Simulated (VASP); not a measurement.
## The defect H_Cl in a supercell of LiCl (Fm-3m)

Aim: the formation energy and local structure of the defect H_Cl in LiCl (Fm-3m). The start is a computed cell from the Materials Project.

Calculated with VASP 6.6.1; PBEsol; plane waves and PAW (Li, Cl), in the first sound run; inputs show where later runs differ.

## Step 1: The host crystal

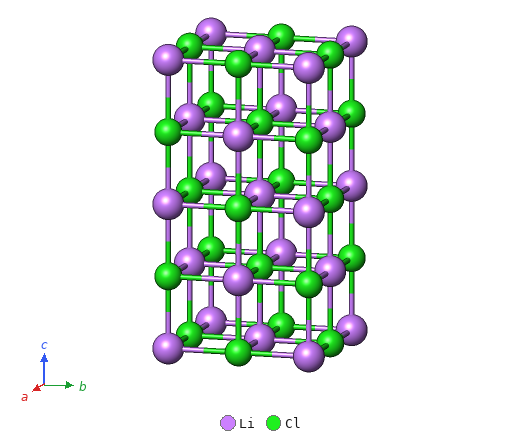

Start, viewed slightly off an axis; lithium purple, chlorine green. 1×1×2 cells are drawn. This picture shows the conventional cell, with its axes. Some periodic images of atoms are drawn too.

As a file:

```cif
data_structure
_symmetry_space_group_name_H-M 'P 1'
_symmetry_Int_Tables_number 1
_cell_length_a 3.5951
_cell_length_b 3.5951
_cell_length_c 3.5951
_cell_angle_alpha 60.000
_cell_angle_beta 60.000
_cell_angle_gamma 60.000
_cell_volume 32.86
loop_
_atom_site_label
_atom_site_type_symbol
_atom_site_fract_x
_atom_site_fract_y
_atom_site_fract_z
_atom_site_occupancy
Li1 Li 0.00000 0.00000 0.00000 1
Cl2 Cl 0.50000 0.50000 0.50000 1
```

## Step 2: The host at zero pressure

First cell and atoms are relaxed at a raised cutoff, so that later runs start from this functional's own cell.

The input, INCAR:

```
SYSTEM = LiCl
PREC = Accurate
ENCUT = 350
EDIFF = 1E-06
NELM = 120
ISMEAR = 0
SIGMA = 0.05
LREAL = .FALSE.
ALGO = Normal
GGA = PS
NBANDS = 10
LORBIT = 11
LWAVE = .FALSE.
LCHARG = .FALSE.
KPAR = 4
IBRION = 2
NSW = 40
ISIF = 3
EDIFFG = -0.02
POTIM = 0.4
```

The input, POSCAR:

```
LiCl
1.0
    0.0000000000      2.5421223000      2.5421223000
    2.5421223000      0.0000000000      2.5421223000
    2.5421223000      2.5421223000      0.0000000000
Li Cl
1 1
Direct
    0.0000000000      0.0000000000      0.0000000000
    0.5000000000      0.5000000000      0.5000000000
```

The input, KPOINTS:

```
Automatic mesh
0
Gamma
6 6 6
0 0 0
```

The projector-augmented-wave data sets are Li and Cl (PBE family, release 64).

The run is started by

```console
$ mpirun -np 4 vasp_std
```

The log of the run:

```text
[banner, memory and clock lines left out]
running    4 mpi-ranks, on    1 nodes
 distrk:  each k-point on    1 cores,    4 groups
 distr:  one band on    1 cores,    1 groups

 POSCAR found type information on POSCAR LiCl
 POSCAR found :  2 types and       2 ions
|                                                                             |
|               ----> ADVICE to this user running VASP <----                  |
|                                                                             |
|     You enforced a specific xc type in the INCAR file but a different       |
|     [... a line on the potential file left out ...]
|     I HOPE YOU KNOW WHAT YOU ARE DOING!                                     |
|                                                                             |

 LDA part: xc-table for (Slater+PW92), standard interpolation
 POSCAR, INCAR and KPOINTS ok, starting setup
 FFT: planning ... GRIDC
 FFT: planning ... GRID_SOFT
 FFT: planning ... GRID
 WAVECAR not read
 entering main loop
       N       E                     dE             d eps       ncg     rms          rms(c)
DAV:   1     0.170043021133E+02    0.17004E+02   -0.30171E+03   360   0.461E+02
DAV:   2    -0.677004083924E+01   -0.23774E+02   -0.22747E+02   390   0.969E+01
DAV:   3    -0.766643458234E+01   -0.89639E+00   -0.89590E+00   394   0.198E+01
DAV:   4    -0.767107319313E+01   -0.46386E-02   -0.46383E-02   378   0.158E+00
DAV:   5    -0.767111518318E+01   -0.41990E-04   -0.41990E-04   398   0.145E-01    0.199E+00
DAV:   6    -0.762547075105E+01    0.45644E-01   -0.12487E-01   354   0.163E+00    0.142E+00
DAV:   7    -0.762627441378E+01   -0.80366E-03   -0.32396E-02   366   0.924E-01    0.748E-01
DAV:   8    -0.762852510954E+01   -0.22507E-02   -0.28739E-03   366   0.392E-01    0.131E-01
DAV:   9    -0.762851773191E+01    0.73776E-05   -0.28259E-05   398   0.366E-02    0.859E-02
DAV:  10    -0.762854259287E+01   -0.24861E-04   -0.69564E-05   354   0.468E-02    0.653E-02
DAV:  11    -0.762853551042E+01    0.70824E-05   -0.18748E-05   362   0.208E-02    0.977E-03
DAV:  12    -0.762853522950E+01    0.28092E-06   -0.84329E-07   214   0.582E-03
   1 F= -.76285352E+01 E0= -.76285352E+01  d E =-.762854E+01
 curvature:   0.00 expect dE= 0.000E+00 dE for cont linesearch  0.000E+00
 trial: gam= 0.00000 g(F)=  0.600E-62 g(S)=  0.181E-03 ort = 0.000E+00 (trialstep = 0.100E+01)
 search vector abs. value=  0.181E-03
 bond charge predicted
       N       E                     dE             d eps       ncg     rms          rms(c)
DAV:   1    -0.762919795812E+01   -0.66245E-03   -0.10200E-02   326   0.598E-01    0.139E-01
DAV:   2    -0.762872245071E+01    0.47551E-03   -0.12133E-03   328   0.171E-01    0.360E-02
DAV:   3    -0.762867649885E+01    0.45952E-04   -0.24606E-04   356   0.814E-02    0.281E-02
DAV:   4    -0.762867790336E+01   -0.14045E-05   -0.26216E-06   338   0.111E-02    0.511E-03
DAV:   5    -0.762867815506E+01   -0.25169E-06   -0.70947E-07   190   0.420E-03
   2 F= -.76286782E+01 E0= -.76286782E+01  d E =-.142926E-03
 trial-energy change:   -0.000143  1 .order   -0.000143   -0.000181   -0.000104
 step:   2.3602(harm=  2.3602)  dis= 0.00000  next Energy=    -7.628749 (dE=-0.213E-03)
 reached required accuracy - stopping structural energy minimisation
```

It took 3.2 s on 4 MPI ranks of AMD EPYC 7R43, shared host; peak memory 0.38 GiB; 9.9 s of CPU time.

The logs omit lines about the potential files and the build; timing stands in the text.

From OUTCAR (step 2):

```text
ion  position               nearest neighbor table
   1  0.000  0.000  0.000-   2 2.54   2 2.54   2 2.54   2 2.54   2 2.54   2 2.54
   2  0.500  0.500  0.500-   1 2.54   1 2.54   1 2.54   1 2.54   1 2.54   1 2.54

  LATTYP: Found a face centered cubic cell.
 ALAT       =     5.0842446000

 Subroutine GETGRP returns: Found 48 space group operations
 (whereof 48 operations were pure point group operations)

The static configuration has the point symmetry O_h .

 Found     16 irreducible k-points:

   k-points           NKPTS =     16   k-points in BZ     NKDIM =     16   number of bands    NBANDS=     10

   dimension x,y,z NGX =    24 NGY =   24 NGZ =   24
   dimension x,y,z NGXF=    48 NGYF=   48 NGZF=   48

   ENCUT  =  350.0 eV  25.72 Ry    5.07 a.u.   5.48  5.48  5.48*2*pi/ulx,y,z

   NELECT =       8.0000    total number of electrons

 k-points in reciprocal lattice and weights: Automatic mesh
   0.00000000  0.00000000  0.00000000       0.005
   0.16666667  0.00000000  0.00000000       0.037
   0.33333333  0.00000000  0.00000000       0.037
   0.50000000  0.00000000  0.00000000       0.019
   0.16666667  0.16666667  0.00000000       0.028
   0.33333333  0.16666667  0.00000000       0.111
   0.50000000  0.16666667  0.00000000       0.111
  -0.33333333  0.16666667  0.00000000       0.111
  -0.16666667  0.16666667  0.00000000       0.056
[...]
-0.33333333  0.33333333  0.16666667       0.111
  -0.33333333  0.50000000  0.16666667       0.056

 average (electrostatic) potential at core
       1 -26.7668       2 -92.7257

 E-fermi :   0.8372

 k-point     1 :       0.0000    0.0000    0.0000
  band No.  band energies     occupation
      1     -12.8926      2.00000
      2       0.6174      2.00000
      3       0.6174      2.00000
      4       0.6175      2.00000
      5       6.9215      0.00000
      6      12.4511      0.00000
      7      12.4511      0.00000
      8      12.4511      0.00000
      9      15.2487      0.00000
    ...

 k-point     2 :       0.1667    0.0000    0.0000
  band No.  band energies     occupation
      1     -12.7491      2.00000
      2      -0.3031      2.00000
      3       0.5421      2.00000
      4       0.5421      2.00000
      5       7.6127      0.00000
      6      11.4328      0.00000
      7      12.0683      0.00000
      8      12.0683      0.00000
      9      13.7844      0.00000
    ...

 k-point     3 :       0.3333    0.0000    0.0000
  band No.  band energies     occupation
      1     -12.4351      2.00000
      2      -1.7531      2.00000
      3       0.4039      2.00000
      4       0.4039      2.00000
      5       7.5493      0.00000
      6      10.5874      0.00000
      7      10.5874      0.00000
      8      12.3929      0.00000
      9      15.7265      0.00000
    ...

  Total       -0.0322165     -0.0322165     -0.0322165      0.0000000      0.0000000     -0.0000000
  in kB       -1.5760708     -1.5760708     -1.5760708      0.0000000      0.0000000     -0.0000000
  external PRESSURE =      -1.5760708 kB  Pullay stress =       0.0000000 kB

  energy-cutoff  :      350.00
  volume of cell :       32.75
      direct lattice vectors                 reciprocal lattice vectors
    -0.000000000  2.539380028  2.539380028    -0.196898453  0.196898453  0.196898453
     2.539380028 -0.000000000  2.539380028     0.196898453 -0.196898453  0.196898453
     2.539380028  2.539380028  0.000000000     0.196898453  0.196898453 -0.196898453

 POSITION                                       TOTAL-FORCE (eV/Angst)
 -----------------------------------------------------------------------------------
      2.53938      2.53938      5.07876         0.000000     -0.000000     -0.000000
      2.53938      2.53938      2.53938        -0.000000      0.000000      0.000000
 -----------------------------------------------------------------------------------
    total drift:                               -0.000000     -0.000000      0.000000

  FREE ENERGIE OF THE ION-ELECTRON SYSTEM (eV)
  ---------------------------------------------------
  free  energy   TOTEN  =        -7.6286781551 eV

  energy  without entropy=       -7.6286781551  energy(sigma->0) =       -7.62867816

 reached required accuracy - stopping structural energy minimisation

 total charge
# of ion       s       p       d       tot
------------------------------------------
    1        0.064   0.121   0.000   0.185
    2        1.579   3.561   0.000   5.141
--------------------------------------------------
tot          1.643   3.683   0.000   5.326

[... 3 further parts left out ...]
```

The gap is read on the k-mesh alone, so it is an upper bound where the band edges lie off the mesh. The PAW data sets were made with PBE, which is usual practice but a small mismatch for other functionals. The run keeps the 48 symmetry operations of its start, so it cannot find a distortion of lower symmetry.

Relaxation path:

```csv
step,energy less that of the first step (eV),largest force (eV/Å),pressure (GPa),volume (Å³)
1,0.0000,0.0000,-0.27,32.86
2,-0.0001,0.0000,-0.16,32.75
```

```csv
"conventional cell, symmetrised",before,after,change
a (Å),5.084,5.079,-0.1 %
b (Å),5.084,5.079,-0.1 %
c (Å),5.084,5.079,-0.1 %
volume (Å³/atom),16.43,16.38,-0.3 %
```

Final coordinates:

```cif
data_structure
_symmetry_space_group_name_H-M 'P 1'
_symmetry_Int_Tables_number 1
_cell_length_a 3.5912
_cell_length_b 3.5912
_cell_length_c 3.5912
_cell_angle_alpha 60.000
_cell_angle_beta 60.000
_cell_angle_gamma 60.000
_cell_volume 32.75
loop_
_atom_site_label
_atom_site_type_symbol
_atom_site_fract_x
_atom_site_fract_y
_atom_site_fract_z
_atom_site_occupancy
Li1 Li 0.00000 0.00000 0.00000 1
Cl2 Cl 0.50000 0.50000 0.50000 1
```

A gap read on the k-mesh alone can miss the band edges.

Numbers from this step:

| Item | Value |
| --- | --- |
| electronic cycles | 17 |
| electrons | 8 |
| free energy (TOTEN) | -7.629 eV |
| Fermi energy | 0.8372 eV |
| metallic | no |
| gap on the k-mesh | 6.304 eV |
| least direct gap on the k-mesh | 6.304 eV |

The run ended after 2 ionic steps, 0.000 eV below its first step, once forces and stress met EDIFFG = -0.02.

(Part 1 of 9 ends here.)

[Lines on the potential files, build, host, timing and source positions are cut from VASP's logs without a mark.]

[Logs are printed without paths, hosts, clocks, repeated set-up lines and the standing remarks that a program may print on its own settings, such as how far it seeks lower states.]

[Hosts, paths, dates, database ids (printed as entryN), source tags and the programs' standing remarks are cut or masked in the printed files.]

[Runs that stopped without an error message from VASP are left out.]

[In band tables of VASP the shares of atoms and orbitals are scaled to a sum of 1 inside the atoms' spheres.]
